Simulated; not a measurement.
## CmAs (space group Fm-3m, No. 225): the states at the Fermi level

```
Cm As
1.0
     0.00000    2.95050    2.95050
     2.95050    0.00000    2.95050
     2.95050    2.95050    0.00000
Cm As
1 1
Cartesian
  2.9505 2.9505 2.9505
  0.0000 0.0000 0.0000
```

Method: DFT PBE, scalar-relativistic, plane waves, PAW; levels and slopes on a dense k mesh at the converged density. Collinear spin polarisation. The levels come from a k mesh of 34×34×34 points. Unrelaxed database geometry.

### 1. The sheets

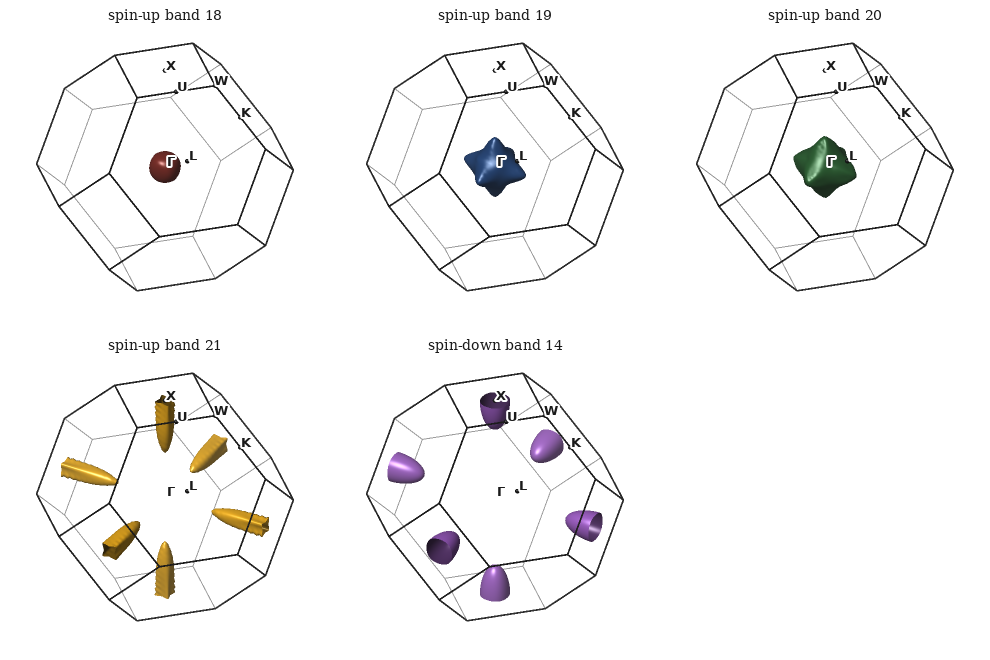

Fermi surface of this crystal. Each panel holds one band. The brighter face of a sheet looks towards empty states.

Summarise the topology of this Fermi surface.

Answer. Five bands cross the Fermi level; this is a three-dimensional metal.

Spin-up band 18: one hole pocket centred at Γ (0.28 % of the zone).
Spin-up band 19: one hole pocket centred at Γ (1.0 % of the zone).
Spin-up band 20: one hole pocket centred at Γ (1.3 % of the zone).
Spin-up band 21: three electron pockets centred at X (each 0.37 % of the zone).
Spin-down band 14: three electron pockets centred at X (each 0.51 % of the zone).
A pocket cut by a face of the zone is counted once with the part on the opposite face.

### 2. The two spins

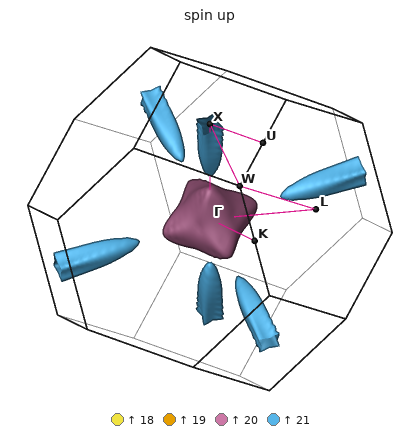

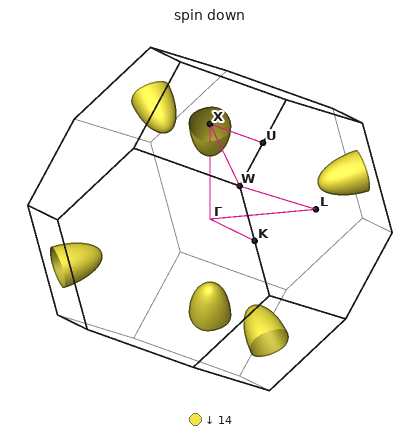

Spin-resolved Fermi surfaces of this crystal; the net moment is 7.0 μB per cell, and spin up is the majority channel.

What is the spin polarisation of the states at the Fermi level?

Answer. Spin up has four and spin down one band crossing, with 0.18 and 0.13 states/eV per cell, so (N↑ − N↓)/(N↑ + N↓) = 0.14.

### 3. Nesting

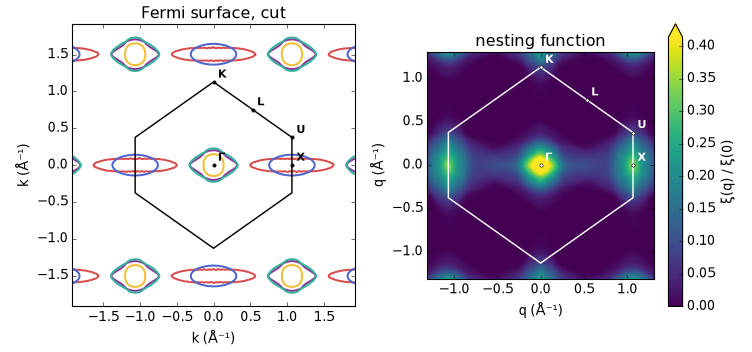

This crystal: a cut of the Fermi surface and the nesting function ξ(q) = Σ δ(ε_k) δ(ε_k+q) over all sheets (each δ a Gaussian as wide as the level changes between mesh points, at least 0.03 eV; heights depend on it), both in the plane through Γ, X and L.

Where does the nesting function have its highest maximum apart from q = 0?

Answer. The highest maximum lies at X, at q = (0.00, −0.50, −0.50) in units of the primitive reciprocal vectors. It reaches 0.38 of the value at q = 0, against a mean of 0.04. A peak of ξ alone doesn't prove an instability there.

### 4. Speeds

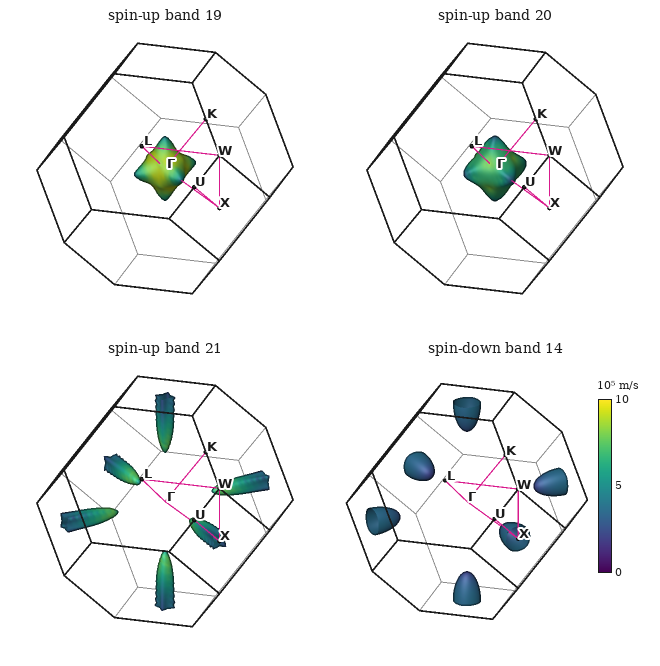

Fermi surface of this crystal (the four sheets of greatest area among five bands), coloured by the Fermi speed.

How fast are the electrons on each sheet?

Answer. Spin-up band 19: 5.4 to 9.1 × 10⁵ m/s over most of the sheet, 7.7 × 10⁵ m/s on average over states. Spin-up band 20: 3.8 to 7.8 × 10⁵ m/s over most of the sheet, 6.3 × 10⁵ m/s on average over states. Spin-up band 21: 3.5 to 7.7 × 10⁵ m/s over most of the sheet, 5.2 × 10⁵ m/s on average over states. Spin-down band 14: 2.4 to 3.6 × 10⁵ m/s over most of the sheet, 3.2 × 10⁵ m/s on average over states.

Which of these bands adds most to the density of states at the Fermi level?

Answer. Spin-down band 14, with 0.13 of 0.31 states/eV per cell.

### 5. Cuts and bands

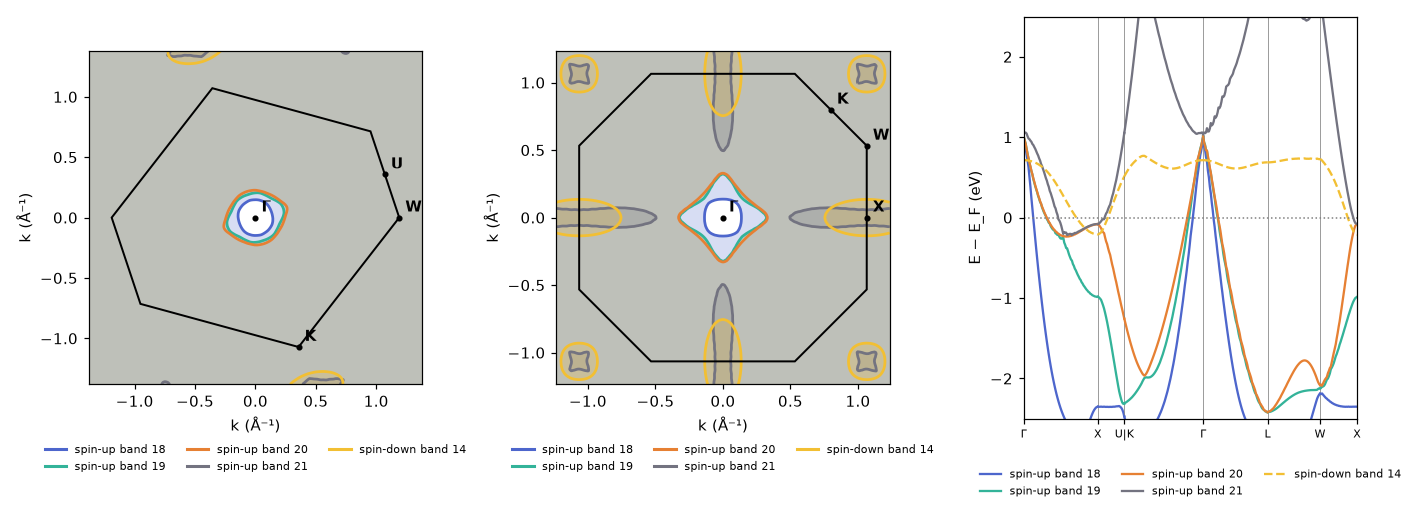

This crystal: cuts through the Fermi surface in the plane through Γ, W and U and the plane through Γ, X and W, filled states shaded, and the bands that cross the Fermi level.

Give each band's level at the labelled points, in eV from the Fermi level.

Answer.
| band | Γ | X | L |
| --- | --- | --- | --- |
| spin-up band 18 | +1.01 | −2.35 | below |
| spin-up band 19 | +1.01 | −0.98 | −2.42 |
| spin-up band 20 | +1.01 | −0.08 | −2.42 |
| spin-up band 21 | +1.04 | −0.08 | above |
| spin-down band 14 | +0.71 | −0.21 | +0.69 |

Negative values are filled states; "above" and "below" lie outside the plotted window.

### 6. Weight on the atoms

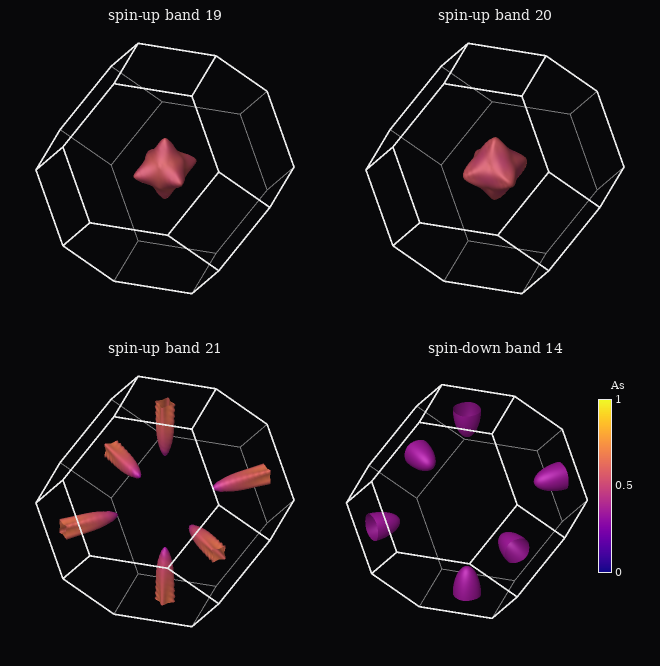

Fermi surface of this crystal (the four sheets of greatest area among five bands), coloured by the weight of the states on As (Voronoi cells).

How much As character do the sheets have, and what else?

Answer. Spin-up band 19: As (56 %) and Cm (44 %). Spin-up band 20: As (56 %) and Cm (44 %). Spin-up band 21: As (58 %) and Cm (42 %). Spin-down band 14: Cm (65 %) and As (35 %).

The f electrons are treated as band states by a semilocal functional, which places them too near the Fermi level in most such compounds. The run ends with a net moment of 7.0 μB a cell, the order reached from its starting moments, not necessarily the lowest. Spin-orbit coupling is left out; with Cm it can split, shift or remove sheets. This solution isn't shown to be the electronic ground state. Necks and pockets thinner than about two mesh steps aren't resolved, so separate pockets may in truth be joined.

Time for the whole run: 79 s on 1 thread of Arm Neoverse V2, on a shared host, peak memory 1.2 GiB.
